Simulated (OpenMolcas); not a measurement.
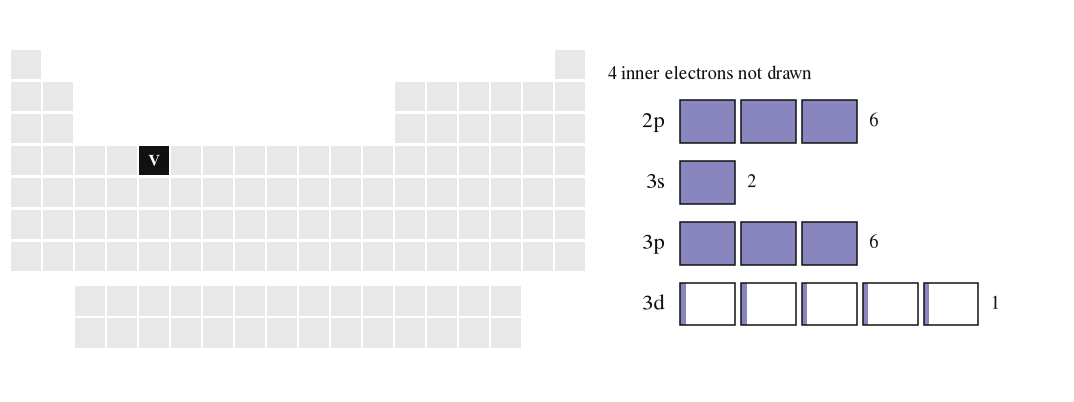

Left, the place of vanadium in the periodic table; right, the outer shells of the leading configuration of the lowest level: a box for each of the 2l + 1 orbitals, shaded by the share of the shell that is filled, with the electron count at the right.

Multiconfigurational calculation for V⁴⁺

- system: V⁴⁺, among 6 point charges of −1 e at 1.95 Å, octahedron (Oh), whose field is part of the energies.
- method: state-averaged CASSCF, active space 1 electron in the shell 3d, basis ANO-RCC-VTZP, DKH2 scalar Hamiltonian, spin-orbit coupling by RASSI with atomic mean-field integrals (OpenMolcas)

**Input**
```
&GATEWAY
Coord
1

V 0.0 0.0 0.0
Basis=ANO-RCC-VTZP
Group=XYZ
NoMove
AngMom=0.0 0.0 0.0
AMFI
XField
3 Angstrom 0
1.950000 0.000000 0.000000 -1.000000
0.000000 1.950000 0.000000 -1.000000
0.000000 0.000000 1.950000 -1.000000
&SEWARD
&RASSCF
FileOrb=start.orb
Symmetry=1
Spin=2
nActEl=1 0 0
Inactive=3 6
Ras2=5 0
CIRoot=5 5 1
SDav=5
CIMx=300
Iter=120 100
PrWF=0.3
OrbListing=Nothing
MaxOrb=0
>>> COPY $Project.JobIph JOB001
&RASSI
NrOfJobIphs=1 5
1 2 3 4 5
IphNames
JOB001
EJob
SpinOrbit
DIPRint=1.0
SOCoupling=1000.0
Subsets=2
Property=9
'ANGMOM' 1 'ANGMOM' 2 'ANGMOM' 3 'MLTPL  1' 1 'MLTPL  1' 2 'MLTPL  1' 3
'AMFI' 1 'AMFI' 2 'AMFI' 3
SOProperty=3
'ANGMOM' 1 'ANGMOM' 2 'ANGMOM' 3
```

The file start.orb holds starting orbitals from an earlier step. A driver script formed the levels outside the program, from RASSI's spin-orbit matrix and the active-space energies, averaged over the components of each term or state.

Hardware: 1 thread of Arm Neoverse V1, 24 GiB of memory available, shared host.

Launched with:
```bash
OMP_NUM_THREADS=1 MOLCAS_MEM=1689 MOLCAS_PROJECT=a pymolcas a.inp > a.log  # once for each step of the input, in one work folder
```

**Log (extracts)**
```
--- SEWARD ---
Basis set label: V.ANO-RCC...6S5P3D2F1G.

      Electronic valence basis set:
      ------------------
      Associated Effective Charge  23.000000 au
      Associated Actual Charge     23.000000 au
      Nuclear Model: Point charge

      Shell  nPrim  nBasis  Cartesian Spherical Contaminant
         s      21       6        X
         p      15       5        X
         d      10       3                 X
         f       6       2                 X
         g       4       1                 X
                  Relativistic Douglas-Kroll-Hess integrals:
                    - DKH order of Hamiltonian: 2
                    - DKH order of Properties : 0
                  Atomic mean-field integrals
--- RASSCF ---
Wave function specifications:
      -----------------------------

      Number of closed shell electrons          18
      Number of electrons in active shells       1
      Max number of holes in RAS1 space          0
      Max nr of electrons in RAS3 space          0
      Number of inactive orbitals                9
      Number of active orbitals                  5
      Number of secondary orbitals              45
      Spin quantum number                      0.5
      State symmetry                             1
Orbital specifications:
      -----------------------

      Symmetry species                           1   2
                                                ag  au
      Frozen orbitals                            0   0
      Inactive orbitals                          3   6
      Active orbitals                            5   0
      RAS1 orbitals                              0   0
      RAS2 orbitals                              5   0
      RAS3 orbitals                              0   0
      Secondary orbitals                        22  23
      Deleted orbitals                           0   0
      Number of basis functions                 30  29
      Number of CSFs                             5
      Number of root(s) required                 5
      Iter CI   SX   CI       RASSCF       Energy    max ROT     max BLB   max BLB  Level Ln srch  Step   QN
          iter iter root      energy       change     param      element    value   shift minimum  type update
 Nr of preliminary CI iterations:   1
        1   1    9    0  -950.92522361    0.00E+00  -3.36E-01*   6  12 2 -5.28E-01*  0.00   0.00    SX    NO
        2   1    8    0  -951.20146120   -2.76E-01* -5.20E-02    3  11 1 -1.06E-01*  0.15   0.00    SX    NO
        3   1    8    0  -951.20893824   -7.48E-03* -2.50E-02    5  11 2 -1.76E-02*  0.10   0.00    SX    NO
        4   1    7    0  -951.20937660   -4.38E-04* -1.09E-02    6  12 2  5.19E-03*  0.11   0.00    SX    NO
        5   1    7    0  -951.20943060   -5.40E-05*  3.53E-03    6  12 2 -1.35E-03*  0.11   0.70    QN   YES
        6   1    6    0  -951.20944315   -1.26E-05*  1.48E-04    6  12 2 -1.40E-04*  0.11   1.01    QN   YES
        7   1    5    0  -951.20944318   -2.29E-08* -4.07E-05    3  11 1 -3.98E-05   0.11   0.78    QN   YES
        8   1    4    0  -951.20944318   -2.14E-09  -3.52E-06    3  11 1 -3.24E-06   0.11   0.99    QN   YES
      Convergence after  8 iterations
        9   1    4    0  -951.20944318   -9.09E-12  -3.52E-06    6  12 2 -7.24E-07   0.11   0.99    QN   YES
      Natural orbitals and occupation numbers for root  1
      sym 1:   1.000000   0.000000   0.000000   0.000000   0.000000
      Natural orbitals and occupation numbers for root  2
      sym 1:   0.000000   1.000000   0.000000   0.000000   0.000000
      Natural orbitals and occupation numbers for root  3
      sym 1:   1.000000   0.000000   0.000000   0.000000   0.000000
::    RASSCF root number  1 Total energy:   -951.21361399
::    RASSCF root number  2 Total energy:   -951.21361399
::    RASSCF root number  3 Total energy:   -951.21361399
::    RASSCF root number  4 Total energy:   -951.20318696
::    RASSCF root number  5 Total energy:   -951.20318696
--- RASSI ---
SPIN-FREE ENERGIES:
  (Shifted by EMIN (a.u.) =       -951.2136139916)

 SF State       Relative EMIN(au)   Rel lowest level(eV)    D:o, cm**(-1)      L_eff

     1             0.0000000000        0.0000000000              0.0000         2.0
     2             0.0000000000        0.0000000000              0.0000         2.0
     3             0.0000000000        0.0000000000              0.0000         2.0
     4             0.0104270335        0.2837340370           2288.4693         2.0
     5             0.0104270335        0.2837340370           2288.4693         2.0
     Dipole printing threshold changed to   1.00000000E+00
Eigenvalues of complex Hamiltonian:
   -----------------------------------
  (Shifted by EMIN (a.u.) =       -951.2136139916)

 SO State       Relative EMIN(au)   Rel lowest level(eV)    D:o, cm**(-1)     J-value

     1            -0.0007187534        0.0000000000              0.0000         1.6
     2            -0.0007187534        0.0000000000              0.0000         1.5
     3            -0.0007187534        0.0000000000              0.0000         1.3
     4            -0.0007187534        0.0000000000              0.0000         1.2
     5             0.0011036745        0.0495907884            399.9767         2.0
     6             0.0011036745        0.0495907884            399.9767         2.0
     7             0.0105939497        0.3078343334           2482.8513         2.2
     8             0.0105939497        0.3078343334           2482.8513         2.2
     9             0.0105939497        0.3078343334           2482.8513         1.2
    10             0.0105939497        0.3078343334           2482.8513         1.2
Weights of the five most important spin-orbit-free states for each spin-orbit state.

 SO State  Total energy (au)           Spin-free states, spin, and weights
 -------------------------------------------------------------------------------------------------------
    1        -0.000719       3 0.5  0.6568    2 0.5  0.1655    1 0.5  0.1630    5 0.5  0.0111    4 0.5  0.0037
    2        -0.000719       2 0.5  0.5240    1 0.5  0.2556    3 0.5  0.2057    5 0.5  0.0095    4 0.5  0.0053
    3        -0.000719       3 0.5  0.4510    1 0.5  0.3955    2 0.5  0.1387    4 0.5  0.0093    5 0.5  0.0054
    4        -0.000719       1 0.5  0.4996    2 0.5  0.4856    4 0.5  0.0112    5 0.5  0.0036    3 0.5  0.0001
    5         0.001104       3 0.5  0.3333    1 0.5  0.3333    2 0.5  0.3333    5 0.5  0.0000    4 0.5  0.0000
    6         0.001104       1 0.5  0.3333    3 0.5  0.3333    2 0.5  0.3333    4 0.5  0.0000    5 0.5  0.0000
    7         0.010594       5 0.5  0.9852    2 0.5  0.0074    3 0.5  0.0074    1 0.5  0.0000    4 0.5  0.0000
    8         0.010594       5 0.5  0.9852    2 0.5  0.0074    3 0.5  0.0074    1 0.5  0.0000    4 0.5  0.0000
    9         0.010594       4 0.5  0.9852    1 0.5  0.0098    3 0.5  0.0025    2 0.5  0.0025    5 0.5  0.0000
   10         0.010594       4 0.5  0.9852    1 0.5  0.0098    3 0.5  0.0025    2 0.5  0.0025    5 0.5  0.0000
 -------------------------------------------------------------------------------------------------------
```

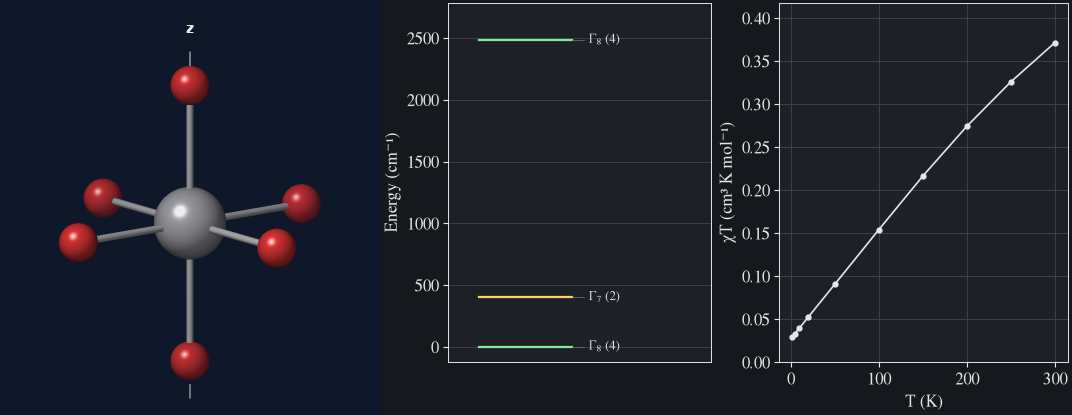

V⁴⁺ (3d) among 6 point charges of −1 e at 1.95 Å, arranged as: octahedron (Oh), with its levels and susceptibility. Labels give the representation in O, Td, D4 or D3 as the site allows (double group for half-integer spin) where it could be assigned and, in brackets, the degeneracy; spin-free states, where drawn, share the zero of the spin-orbit levels. Powder susceptibility by Van Vleck's formula. The ground level is Γ₈, 4-fold degenerate, 100 % from states of spin multiplicity 2. The next level lies at 400 cm⁻¹ (Γ₇). χT is 0.0295 cm³ K mol⁻¹ at 2 K and 0.372 at 300 K, an effective moment of 1.72 μB.

**Results in brief**

- outcome: converged
- energy of the lowest spin-free term: −951.21361 hartree
- energy of the lowest spin-orbit level: −951.21433 hartree
- largest spread among components of a term: 0.0 cm⁻¹
- wall time: 1.7 s

**Remarks**

Limits: point charges lack covalency, field too small at true ligand charges.
